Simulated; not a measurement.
**Single-point calculation of AlSiH5SF2**

- system: AlSiH5SF2
- method: RKS PBE-D4/def2-TZVPP

The geometry is a transition state. The reaction was set up to form Al1–Si6 and S2–H5 and to break Al1–S2 and H5–Si6 (atoms counted from 1 in the order of the input); sticks are drawn by distance alone. The geometry comes from this level: PBE0-D4/def2-TZVP.

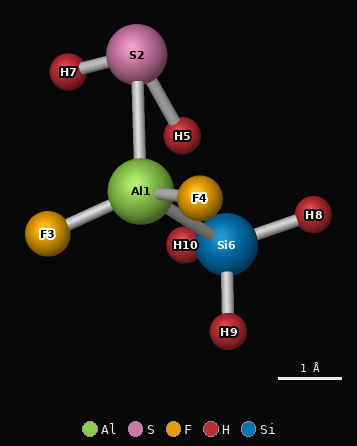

*The structure as given in the input (ball-and-stick view, seen at a tilt; atoms are numbered from 1 in the order of the input). Sticks mark near contacts.*

Bond lengths as drawn: Al–F 1.64 to 1.65 Å, Al–S 2.33 Å, Al–Si 2.59 Å, H–S 1.35 to 1.65 Å and H–Si 1.49 Å.

**Key numbers**

| quantity | value |
| --- | --- |
| outcome | converged |
| total energy | −30814.7357 eV |
| mean-field energy | −30814.4964 eV |
| dispersion energy | −0.2393 eV |
| SCF solution under orbital rotations | stable |
| hardware | 8 threads of Intel Xeon @ 2.50GHz, 54 GiB of memory available, shared host |
| wall time | 1.4 s (CPU time 8.6 s) |
| peak memory | 0.4 GiB |

**Input**
```yaml
crystal:
  periodic: [false, false, false]
  atoms:
    - {symbol: Al, position_ang: [-0.675526, -0.109194, -1.057441]}
    - {symbol: S, position_ang: [0.594336, 1.830354, -1.297953]}
    - {symbol: F, position_ang: [-0.036374, -1.327748, -1.962059]}
    - {symbol: F, position_ang: [-2.278529, 0.257674, -1.058335]}
    - {symbol: H, position_ang: [0.421675, 0.870999, 0.028869]}
    - {symbol: Si, position_ang: [0.044075, -0.499392, 1.404139]}
    - {symbol: H, position_ang: [1.660037, 1.090772, -1.656643]}
    - {symbol: H, position_ang: [-0.403967, 0.480687, 2.426913]}
    - {symbol: H, position_ang: [-0.790271, -1.732082, 1.524548]}
    - {symbol: H, position_ang: [1.464545, -0.862170, 1.647864]}
basis:
  gaussian: {orbitals: def2-TZVPP}
hamiltonian: {xc: pbe, dispersion: d4}
```

Run as:
```bash
dft run in.yaml --threads 8 --pin off --events-out ev --progress --plain --max-ram 19148MiB
```

**Log**
```
Functional definition: PBE
  name "PBE"
  cite "Perdew, Burke & Ernzerhof, Phys. Rev. Lett. 77, 3865 (1996) doi:10.1103/PhysRevLett.77.3865"
  parent pbe
  parameter kappa = 0.804
  parameter beta = 0.06672455060314922
  exchange = pbe_x(kappa = kappa, mu = beta*pi^2/3)
  correlation = pbe_c(beta = beta)
1448 factors; their error is unknown
mean field evaluation 1: about -30808.8167 eV, gradient 6.0e1 eV
mean field evaluation 2: about -30782.3328 eV, gradient 1.5e2 eV
mean field evaluation 4: about -30814.4400 eV, gradient 5.6e0 eV
mean field evaluation 8: about -30814.5219 eV, gradient 2.9e-1 eV
mean field evaluation 16: about -30814.4964 eV, gradient 1.5e-4 eV
mean field -30814.49636017 eV, -1132.4118544206 hartree, gradient 3.2e-5 eV, S^2 0.000000; 0 other end points of the search recorded, 0 dependent functions left out
reference -30814.49640882 eV, -1132.4118562083 hartree; 33, 33 occupied and 225, 225 virtual orbitals, 1448 factors
Total energy: -30814.73571724 eV, -1132.4206506303 hartree
```
